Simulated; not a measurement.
The system is Te2Mo, space group P6_3/mmc.

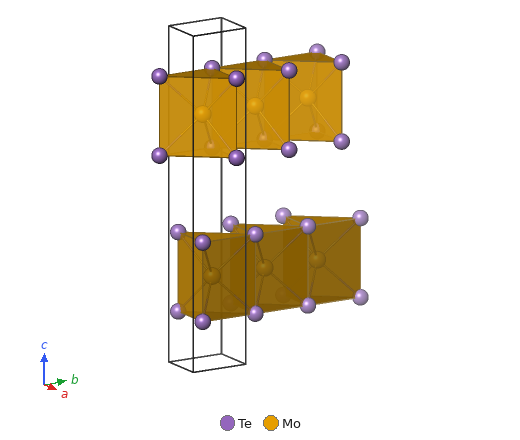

The structure (tellurium purple, molybdenum orange). 1×3×1 cells are drawn. Some periodic images of atoms are drawn too.

It takes space group P6_3/mmc (No. 194, hexagonal). The conventional cell has a = 3.557 Å, b = 3.557 Å, c = 15.342 Å, α = 90.00°, β = 90.00°, γ = 120.00°. Te has 3 Mo at 2.74 Å nearest. Mo has 6 Te at 2.74 Å nearest. Farther neighbours and most contacts between anions are not listed.

```
Te Mo
1.0
     3.55665    0.00000    0.00000
    -1.77832    3.08015    0.00000
     0.00000    0.00000   15.34197
Te Mo
4 2
Cartesian
  0.0000 2.0534 9.6984
  1.7783 1.0267 2.0274
  0.0000 2.0534 13.3146
  1.7783 1.0267 5.6436
  0.0000 2.0534 3.8355
  1.7783 1.0267 11.5065
```

Computed with an electronic-structure code: DFT PBE, scalar-relativistic, plane waves, PAW. Settings: cutoff 420 eV, 8×8×2 k-mesh, fixed occupations, 4×4×1 q-mesh. The conductivities include the coherence part between close branches; the shares for grains, isotopes, branches and paths are of the relaxation-time populations alone. Cubic couplings among atoms farther apart than the pair cutoff are dropped, and neither the cutoff nor the q-mesh was shown to be converged here. The relaxed cell is 12 % larger than the database cell; in a layered crystal this is what a functional without dispersion does, and it weakens everything across the layers.

Give the C_V, S against temperature at this level of theory.

At high temperature every mode holds k_B, so the heat capacity tends to 3R = 24.94 J/(mol K) a mole of atoms; it reaches 24.82 at 1000 K. The C_V, S is 23.7 J/mol-atom/K at 300 K (C_V); 36.7 J/mol-atom/K at 300 K (S).

The C_V, S by temperature; values in J/mol-atom/K:

| temperature (K) | C_V | S |
| --- | --- | --- |
| 0 | 0 | 0 |
| 50 | 8.51 | 4.79 |
| 100 | 16.8 | 13.6 |
| 150 | 20.5 | 21.2 |
| 200 | 22.2 | 27.4 |
| 250 | 23.1 | 32.4 |
| 300 | 23.7 | 36.7 |
| 350 | 24.0 | 40.4 |
| 400 | 24.2 | 43.6 |
| 450 | 24.4 | 46.5 |
| 500 | 24.5 | 49.0 |
| 550 | 24.5 | 51.4 |
| 600 | 24.6 | 53.5 |
| 650 | 24.7 | 55.5 |
| 700 | 24.7 | 57.3 |
| 750 | 24.7 | 59.0 |
| 800 | 24.8 | 60.6 |
| 850 | 24.8 | 62.1 |
| 900 | 24.8 | 63.5 |
| 950 | 24.8 | 64.9 |
| 1000 | 24.8 | 66.1 |

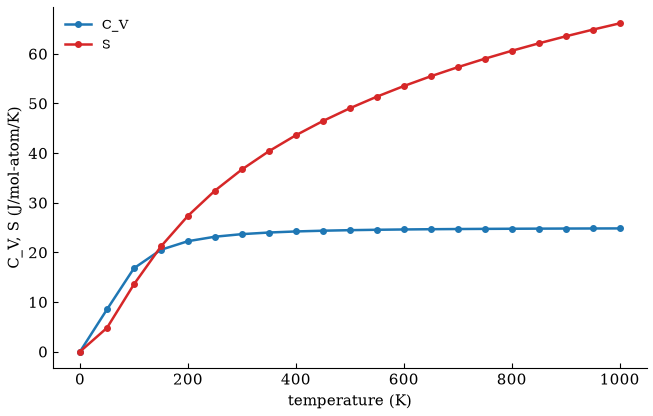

C_V, S, plotted against temperature.

Wall times in the study that this comes from, which may hold more runs than are used here (PBE, Te2Mo, cutoff 420 eV), all on 1 × NVIDIA GB200 with 18 threads of Arm Neoverse V2, shared host:

| run | atoms | k-mesh | q-mesh | supercell | third-order supercell | dense mesh | runs | wall time |
| --- | --- | --- | --- | --- | --- | --- | --- | --- |
| SCF | 6 | 6×6×2 | – | – | – | – | 1 | 1.7 s |
| cell relaxation | 6 | 9×9×2 | – | – | – | – | 2 | 2.5 to 6.4 s each |
| cell relaxation | 6 | 12×12×2 | – | – | – | – | 1 | 5.2 s |
| DFPT phonons | 6 | 8×8×2 | 4×4×1 | – | – | – | 1 | 16 s |
| finite-displacement phonons and thermal conductivity | 6 in the unit cell | 8×8×2 | – | 4×4×1 | 4×4×1 | 17×17×3 | 1 | 17 min |

[Logs are printed without paths, hosts, clocks, repeated set-up lines and the standing remarks that a program may print on its own settings, such as how far it seeks lower states.]

[Hosts, paths, dates, database ids (printed as entryN), source tags and the programs' standing remarks are cut or masked in the printed files.]

[A step with changed settings may run another functional than the one named; its input shows which.]
